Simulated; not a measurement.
# The substitutional impurity Sb_O in TiO2 (Pbcn) at charge 0, part 2 of 2

Wanted: the geometry of Sb_O at charge 0 in TiO2 (Pbcn), and the states that it brings. We take a cell of 96 host atoms with 1 O taken out and 1 Sb put in.

Plane-wave PAW DFT, r2SCAN; relaxation and single points of a defect supercell.

So far. Step 2 (Relaxation, r2SCAN): Among the atoms that came to bonding distance: O6–Sb47 2.09 Å (from 2.90).

## 3. Single point

Level of this step: plane-wave PAW DFT, r2SCAN; single point of a neutral defect supercell on the structure relaxed with r2SCAN; PAW set soft_1.

The relaxed structure is kept and the sampling changed to a 2×2×2 shifted mesh. This run also reports how far each state near the gap is spread, and the spin density at the nuclei.

The sampling is now a 2×2×2 shifted mesh.

q0_M1.point/input.yaml reads:

```yaml
crystal:
  checkpoint: "../q0_M1.relax.run"
  host: checkpoint
basis:
  ecutwfc: 500
  xc_grid: 2
hamiltonian:
  xc: r2scan
  pseudopotentials: { kind: paw, paw: { folder: soft_1 } }
kpoints:
  mp_grid: { grid: [2, 2, 2], shift: [0.5, 0.5, 0.5] }
magnetization:
  spin_polarized: true
  initial_magnetization: 1
  spin_locking: { lock_magnetization: hard }
scf:
  occupations: { method: fermi_dirac, width: 0.01 }
  max_iter: 60
output:
  forces: true
  eigenvalues: true
  charged_corrections:
    epsilon: [8.12, 6.56, 7.66]
    static_epsilon: [96.87, 32.6, 88.33]
    defect_position: [0.385565, 0.559081, 0.540417]
  eigenstates: { localisation: true }
  populations: true
  efg: {}
checkpoint:
  read: "../q0_M1.relax.run"
  write: "../q0_M1.point.run"
  compress: false
  write_wavefunctions: false
  write_every: 100000
```

Launch:

```
> dft run input.yaml --threads 8 --pin off --max-ram 15073MiB --backend cpu --events-out ev --progress --plain --runs-dir out
```

Numbers of over 12 decimals in the logs are rounded to 6 here.

What it wrote:

```text
[...]
crystal.checkpoint: the structure is that of <dir>, a `relax` run, at its step 24: its result, under r2scan at a charge of 0 e; 96 atoms read, 0 with a starting moment; crystal.structure_sha256 for this input is
Sb: output.efg is read without spin–orbit coupling, which moves field gradients at and beside such atoms by some per cent and up to a factor of two; PAW files take it under magnetization.noncollinear and magnetization.spin_orbit
[...]
Crystal: 96 atoms, lattice volume = 981.528 Å³
Basis set: ecut = 500 eV, 24899 PW (Γ), exchange–correlation on 144×162×144 points (8 copies of the dense FFT grid, shifted against one another)
Bands: 485, of which v1, the nominal top of the filled ones, is band 389 counted from 1 (388 counted from 0)
Symmetry: 1 space group operations
[...]
k-points: 4 of 8 (time reversal used)
[...]
Stability of the state it starts from, as read at its close in the collinear treatment: not read, because the mixer in use, unlike msr1, does not test its closes by its own steps (another_mixer); its run was given moments
Starting moments: Σ|m| = 1 μB on 96 of 96 sites; this step starts from the density that it was given
[...]
SCF iter  10: F=-122604.905242 eV  HF=-122604.905242 eV  |F-HF|=6.17e-9  |Δ(HF+E_count)|=   4.21e-8  Δρ=8.30e-7 (↑8.30e-7 ↓7.91e-7)  dr2=1.50e-8  dr2_τ=3.71e-10  dr2_m=2.50e-10  M=1.000 μB ∫|m|=1.259 μB  ethr=9.92e-12  ⟨swp⟩=3.2  Hψ=9667  notcnv=0
SCF 1 converged in 10 iterations: F = -122604.905242 eV  dr2 = 1.50e-8
[...]
this state was not tested for a lower state beside it, because the mixer in use, unlike msr1, does not test its closes by its own steps (another_mixer; see scf.mixing.algorithm and scf.lower_state_search)
SCF converged after 10 iterations
Magnetization: 1.0000 μB (389.0000 up, 388.0000 down)
Absolute magnetization: 1.2568 μB (∫|ρ↑−ρ↓|, with the PAW one-centre terms)
[...]
Per-site moments (μB) at R_I (Å): [(0.00226202, 0.780634), (0.00148974, 0.769203), (0.00459356, 0.760339), [... 93 left out ...]
Free energy (F): -122604.905242 eV
[...]
Internal energy: -122604.905242 eV  (E = F + TS)
E sigma→0 (E₀):  -122604.905242 eV
Entropy (-TS):   -0.000000 eV (-0.000 meV/atom)
Fermi energy:    11.926078 (↑ 11.928052, ↓ 11.710170) eV
[...]
--- Forces (eV/Å), atoms counted from 1 ---
  atom   1  Ti    -0.00782022    -0.03538319    -0.00116504
  atom   2  Ti     0.00763679    -0.00074961    -0.00684616
  [... 3 atoms left out ...]
  atom   6  O     -0.00862088    -0.00205468    -0.01682630
  [... 12 atoms left out ...]
  atom  19  O      0.01731181     0.00152378     0.01444023
  [... 19 atoms left out ...]
  atom  39  Ti    -0.00099855     0.01422733    -0.02348661
  [... 1 atom left out ...]
  atom  41  O      0.00036534     0.00284567     0.00798913
  [... 5 atoms left out ...]
  atom  47  Sb    -0.00246590     0.03408835     0.01554053
  [... 6 atoms left out ...]
  atom  54  O      0.00283172    -0.00229131     0.00565338
  [... 7 atoms left out ...]
  atom  62  Ti     0.00590485    -0.01281860    -0.00444491
  [... 13 atoms left out ...]
  atom  76  Ti    -0.03761997    -0.00962053     0.00005600
  [... 7 atoms left out ...]
  atom  84  O      0.01428982    -0.00722211    -0.01572156
  [... 9 atoms left out ...]
  atom  94  O     -0.00609035    -0.00513764    -0.00070962
  [... 2 atoms left out ...]
  max |Σ_I F_I| component: 3.77e-3 eV/Å
--- PAW observables at the nuclei: V_zz in 10²¹ V/m², potentials from the cell's mean, atoms counted from 1 ---
  [... 10 lines on atoms farther from the defect left out ...]
  atom   6  O  V_zz =    +6.140083   η = 0.4051   by run symmetry: allowed
            electrostatic potential = -624.961940 V   contact ρ = 2156.230271 e/Å³   contact ρ_s (e/Å³): all electrons +0.007801, valence +0.006467
  [... 24 lines on atoms farther from the defect left out ...]
  atom  19  O  V_zz =    -1.905380   η = 0.8540   by run symmetry: allowed
[...]
atom  39  Ti V_zz =    -6.355475   η = 0.4254   by run symmetry: allowed
[...]
atom  41  O  V_zz =    -2.443161   η = 0.6535   by run symmetry: allowed
[...]
atom  47  Sb V_zz =   +76.049214   η = 0.5436   by run symmetry: allowed
[...]
atom  54  O  V_zz =    -2.970808   η = 0.7068   by run symmetry: allowed
[...]
atom  62  Ti V_zz =    -8.394745   η = 0.7237   by run symmetry: allowed
[...]
atom  76  Ti V_zz =    +5.708221   η = 0.6438   by run symmetry: allowed
[...]
atom  84  O  V_zz =    -2.520530   η = 0.4143   by run symmetry: allowed
[...]
atom  94  O  V_zz =    -2.324624   η = 0.7450   by run symmetry: allowed
[...]
--- Band table (eV; the first three rows and the last of 8) ---
[...]
[... further k-points left out ...]
--- Löwdin populations: 96 sites ---
  site symbol       q [e]    m [muB]
     0     Ti     10.5504     0.0033
     1     Ti     10.5122     0.0024
  [... 3 atoms left out ...]
     5      O      6.7972    -0.0004
  [... 12 atoms left out ...]
    18      O      6.6771    -0.0013
  [... 19 atoms left out ...]
    38     Ti     10.7765     0.2697
  [... 1 atom left out ...]
    40      O      6.7162    -0.0036
  [... 5 atoms left out ...]
    46     Sb     14.3380    -0.0059
  [... 6 atoms left out ...]
    53      O      6.6900     0.0000
  [... 7 atoms left out ...]
    61     Ti     10.7281    -0.0040
  [... 13 atoms left out ...]
    75     Ti     10.7163     0.0021
  [... 7 atoms left out ...]
    83      O      6.7097     0.0001
  [... 9 atoms left out ...]
    93      O      6.7336    -0.0006
  [... 2 atoms left out ...]
  spilling = 0.003271 (of n_electrons = 777.000000)
```

The job ended after 5.8 min (8 threads of Arm Neoverse V2, shared host; peak memory 9.4 GiB; 45 min of CPU time).

Reading the cycles: dr2 is the Hartree energy of the density residual (eV), the measure of convergence; HF is the Harris–Foulkes estimate of the energy, which meets the free energy F at convergence.

Under r2SCAN at a 2×2×2 shifted mesh the largest force component on this structure is 0.06 eV/Å.

States next to the filling edge at the first k-point, on the run's own zero (eigenstates.tsv). The participation number counts the atoms that a state is spread over, of 96; bands count from 0.

```tsv
spin	band	energy (eV)	occupation	participation	largest share on	share
down	382	8.683	1.00	49.0	O72	0.05
down	383	8.702	1.00	34.0	O96	0.07
down	384	8.724	1.00	41.2	O53	0.06
down	385	8.795	1.00	38.1	O66	0.06
down	386	10.773	1.00	8.3	Sb47	0.28
down	387	11.328	1.00	8.7	Sb47	0.25
down	388	12.099	0.00	30.3	Ti1	0.10
down	389	12.117	0.00	28.0	Ti52	0.08
down	390	12.130	0.00	28.5	Ti52	0.08
down	391	12.165	0.00	30.9	Ti52	0.11
down	392	12.188	0.00	34.9	Ti3	0.07
up	383	8.704	1.00	34.5	O96	0.07
up	384	8.725	1.00	41.3	O53	0.06
up	385	8.797	1.00	38.2	O66	0.06
up	386	10.743	1.00	8.6	Sb47	0.28
up	387	11.324	1.00	9.1	Sb47	0.24
up	388	11.756	1.00	10.1	Ti39	0.18
up	389	12.093	0.00	27.2	Ti15	0.10
up	390	12.107	0.00	29.1	Ti49	0.08
up	391	12.113	0.00	29.1	Ti52	0.09
up	392	12.149	0.00	32.7	Ti52	0.10
up	393	12.174	0.00	37.4	Ti86	0.05
```

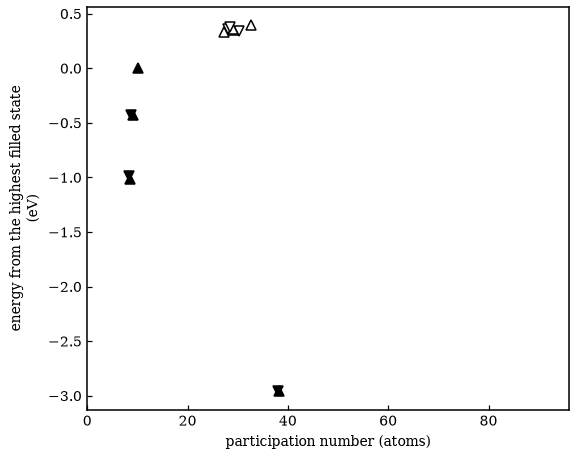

States next to the filling edge at the first k-point: energy against spread. Filled marks are occupied, open marks empty; triangles up and down are the spins.

Under r2SCAN at the first k-point of a 2×2×2 shifted mesh, the highest filled state is spin up, spread over 10 of 96 atoms, and the lowest empty one, 0.34 eV above it, is spin up, spread over 27 of 96 atoms.

Valence electrons by atom (Löwdin), nearest atoms first, with the excess over far atoms of the same element, which can also hold differences between inequivalent host sites (the log counts sites from 0):

```tsv
atom	distance from the centre (Å)	electrons	excess
Sb47	0.54	14.338	-
Ti76	2.28	10.716	0.195
Ti62	2.44	10.728	0.207
O94	2.51	6.734	0.026
Ti39	2.55	10.777	0.255
O6	2.59	6.797	0.089
O54	2.74	6.690	-0.018
O84	2.79	6.710	0.002
```

The largest moments in the atoms' spheres: Ti38 0.17, Ti39 0.16, Ti37 0.15, Ti28 0.04, Ti74 0.03, Ti85 0.03 μB.

Isotropic hyperfine couplings from the contact spin densities (Fermi contact term with core polarisation, no dipolar part), the largest:

```tsv
atom	isotope	distance from the centre (Å)	contact spin density (e/Å³)	A (MHz)
Ti38	47Ti	5.49	-0.261	9.8
Ti37	47Ti	4.72	-0.247	9.2
Ti39	47Ti	2.55	-0.173	6.5
O44	17O	4.37	-0.0589	5.3
O45	17O	2.91	-0.0312	2.8
Ti28	47Ti	3.94	-0.0655	2.5
O46	17O	3.10	-0.0229	2.1
Ti74	47Ti	5.70	-0.0439	1.6
O43	17O	4.90	-0.0169	1.5
O89	17O	5.12	-0.0165	1.5
```

From the caveats of place-levels on the r2SCAN run of this state at a 2×2×2 shifted mesh, each cut to its opening words:

- charge 0 (1 μB): the far atoms show a dipole or second moment of the defect's charge, for which the correction takes or leaves out 0.225 eV: further moments aren't read, and [...]
- charge 0 (1 μB): its displacements don't fall off away from the defect: farther atoms stand 0.051 Å off the host's places
- charge 0 (1 μB): flagged: stability check not made

## 4. Results

```json
{"charge": "0", "total moment": "1.00 μB, locked in the input", "energy gained in the first finished relaxation of this state as set up": "17.21 eV, from the randomly displaced start", "largest displacement from the ideal sites": "0.70 Å", "neighbours of Sb47": "O 2.09, Ti 2.49, Ti 2.52, O 2.63, Ti 2.64, O 2.74, O 2.74 Å", "move of Sb47 off its site": "0.54 Å", "highest filled state at the first k-point": "spin up, spread over 10 of 96 atoms", "lowest empty state at the first k-point": "0.34 eV above it, spin up, spread over 27 of 96 atoms", "largest moment in an atom's sphere": "0.17 μB on Ti38; 2 others come within a tenth of that", "largest contact hyperfine coupling": "9.8 MHz (47Ti, Ti38)"}
```

At charge 0 the cell relaxes by 17.21 eV from its start (a figure that depends in part on that start) in its first finished relaxation; after the last one (r2SCAN) atoms stand up to 0.70 Å from the ideal sites; at the first k-point the highest filled state is spread over 10 of 96 atoms and the lowest empty one lies 0.34 eV above it. place-levels (r2SCAN) holds charge 0 at 1 μB, and puts (0/−1) at 3.05 eV above the valence top, with a gap of 3.05 eV. The energy fell by 17.213 eV from the randomly displaced start; against the sites as typed, Ti39 ends farthest off, by 0.70 Å, once the mean shift is taken out. Limits: r2SCAN makes the gap too small and tends to spread out bound carriers; spin–orbit coupling, which can matter with heavy atoms, is left out.

[Logs are printed without paths, hosts, clocks, repeated set-up lines and the standing remarks that a program may print on its own settings, such as how far it seeks lower states.]

[Hosts, paths, dates, database ids (printed as entryN), source tags and the programs' standing remarks are cut or masked in the printed files.]

[A defect's name tells the site on which it was built; relaxed atoms can leave that site.]

[For some hosts the program warned that the k-mesh of the response run may be too coarse for force constants and the static dielectric constant; such warnings are not shown here.]
